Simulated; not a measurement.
# The crystal structure of SrBrF

SrBrF, tetragonal, space group P4/nmm (No. 129), with a = 4.200 Å and c = 7.302 Å. This is the relaxed structure, by r²SCAN with rVV10 dispersion.

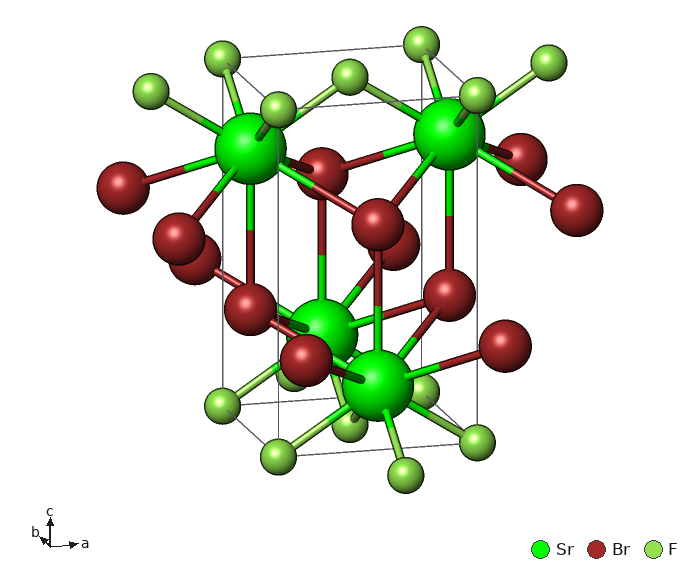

The frame is the conventional cell. Atoms beyond the cell are drawn where they complete the neighbours of those inside.

Each Sr has five Br and four F neighbours, four at 2.50 Å and five at 3.21–3.38 Å, at the corners of a distorted tricapped trigonal prism. Each Br is bound to five Sr. Each F is bound to four Sr. The bonds link all atoms into one three-dimensional net.

With 2 formula units in a cell of 128.8 Å³ the density is 4.81 g/cm³. The run says nothing on whether this crystal structure is the stable one.

Cost of the run (cell relaxation, r2SCAN+rVV10, SrBrF, 6 atoms, k-mesh 6×6×4, cutoff 500 eV): 15 s of wall time on 8 threads of Intel Xeon Platinum 8488C (Sapphire Rapids), shared host.
